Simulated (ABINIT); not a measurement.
# GaAs: electron bands

GaAs in the cubic space group F4̄3m; a = 5.654 Å. These bands were calculated in ABINIT with the PBE functional (a plane-wave cutoff of 1034 eV). Dots are the computed points. Zero is the top of the valence band.

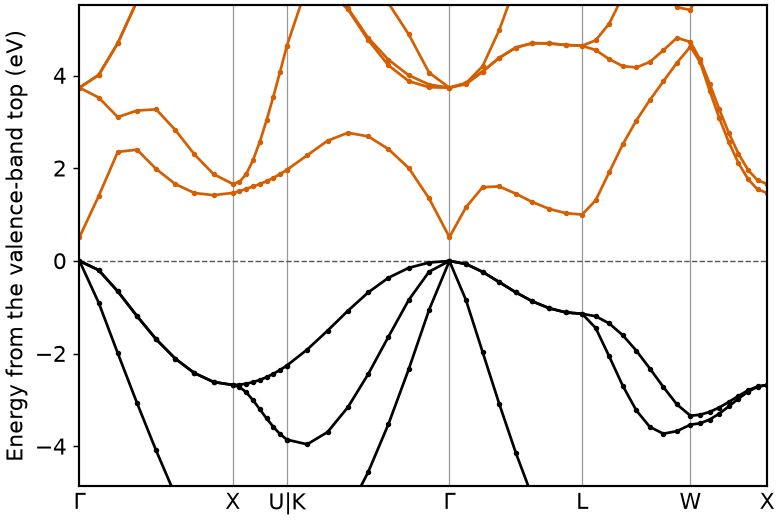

Both band edges lie at Γ on this path. The gap is 0.51 eV and direct on this path, to within 0.01 eV. Gaps from PBE tend to fall short of measured ones, often by a third or more. Spin–orbit coupling isn't included.

| point | highest filled (eV) | lowest empty (eV) | difference (eV) |
| --- | --- | --- | --- |
| Γ | 0.00 | 0.51 | 0.51 |
| X | −2.68 | 1.47 | 4.14 |
| U | −2.26 | 1.97 | 4.22 |
| K | −2.26 | 1.97 | 4.22 |
| L | −1.14 | 1.00 | 2.14 |
| W | −3.34 | 4.62 | 7.96 |

Wall times in the study that this comes from, which may hold more runs than are used here (ABINIT, PBE, GaAs, 2 atoms, cutoff 38 Ha), all on 4 MPI ranks of Intel Xeon at 2.80GHz (Skylake/Cascade Lake), shared host:

| run | k-mesh | wall time |
| --- | --- | --- |
| SCF | 6×6×6 | 45 s |
| bands | – | 46 s |

Each time is that of one step. Some steps read the files of earlier runs, which need not all be listed here.
